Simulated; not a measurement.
## SrCl2 (Fm-3m): vibrational entropy S against temperature, fitted and tested on a withheld row

System: SrCl2 (Fm-3m), 1 Sr and 2 Cl in the cell. Cell as run: a = 4.808, b = 4.808, c = 4.808 Å, angles 60.0, 60.0, 60.0°, 3 atoms. From the study “SrCl2 (Fm-3m): phonons and vibrational spectra”.

Method: DFT LDA, scalar-relativistic, plane waves, norm-conserving pseudopotentials. Settings shared by all rows: cutoff 925.187 eV, 6×6×6 k-mesh, 2×2×2 q-mesh, fixed occupations. The program's warnings: phonon interpolation lacks quadrupole term. Without the field, the optical modes at Γ span 155 to 192 cm⁻¹. With the macroscopic field of the longitudinal modes the top of the zone-centre spectrum lies at 236 cm⁻¹, against 192 cm⁻¹ without it. These are harmonic frequencies at zero temperature: anharmonic shifts, linewidths and thermal expansion are left out.

Harmonic thermodynamic functions per atom, from the density of states. Interpolated from a 2×2×2 q mesh.

Results; the value marked ? is withheld:

| temperature (K) | vibrational entropy S (J/mol-atom/K) |
| --- | --- |
| 0 | 0.00 |
| 50 | 3.89 |
| 100 | 12.91 |
| 200 | 27.10 |
| 300 | 36.56 |
| 400 | 43.50 |
| 500 | ? |
| 600 | 53.44 |
| 700 | 57.25 |
| 800 | 60.56 |
| 900 | 63.48 |
| 1000 | 66.10 |

Q: What vibrational entropy S should the row at temperature = 500 K hold? Fit a suitable law to the other rows.

**Law.** At high temperature the harmonic entropy is S = 3R [ln(T/θ₀) + 1] + b/T², with kθ₀ the geometric mean of ħω, so S − 3R ln T is a straight line in 1/T² (3R = 24.943 J/(mol K), T in K). Only rows from 300 K up are used. In symbols, S − 3R ln T = c0 + c1 (10⁴/T²), with vibrational entropy S in J/mol-atom/K.

**Fit.** Least squares on 7 rows: the means are 0.0371096 for 10⁴/T² and -106.073 for S − 3R ln T; the sums about the means are Sxx = 0.00829651 and Sxy = 0.0405347. So c1 = Sxy/Sxx = 4.8858 and c0 = -106.073 − c1 × 0.0371096 = -106.254.

| temperature (K) | 10⁴/T² | S − 3R ln T | computed | fit | computed − fit |
| --- | --- | --- | --- | --- | --- |
| 300 | 0.11111 | -105.7117 | 36.56 | 36.561 | -0.001 |
| 400 | 0.0625 | -105.9475 | 43.50 | 43.499 | 0.001 |
| 600 | 0.027778 | -106.1212 | 53.44 | 53.443 | -0.003 |
| 700 | 0.020408 | -106.1562 | 57.25 | 57.252 | -0.002 |
| 800 | 0.015625 | -106.1769 | 60.56 | 60.559 | 0.001 |
| 900 | 0.012346 | -106.1949 | 63.48 | 63.481 | -0.001 |
| 1000 | 0.01 | -106.2029 | 66.10 | 66.098 | 0.002 |

The intercept is 3R (1 − ln θ₀), so θ₀ = exp(1 − c0/3R) = 192 K, or 134 cm⁻¹.

**Prediction.** At temperature = 500 K, 10⁴/T² = 0.04, the fit gives S − 3R ln T = -106.0586, so the law predicts 48.955 J/mol-atom/K. The computed value is 48.96 J/mol-atom/K, within one unit of its last digit of the prediction. The row lies between fitted rows, so this is an interpolation.

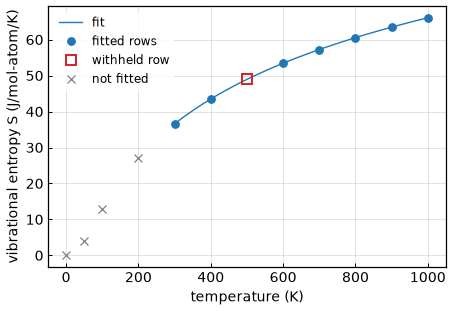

The rows, the fitted law and the withheld row.

The run (DFPT phonons, LDA, SrCl2, 3 atoms, k-mesh 6×6×6, cutoff 925.2 eV, q-mesh 2×2×2) took 34 s on 4 threads of Arm Neoverse V1, shared host.

[Hosts, paths, dates, database ids (printed as entryN), source tags and the programs' standing remarks are cut or masked in the printed files.]
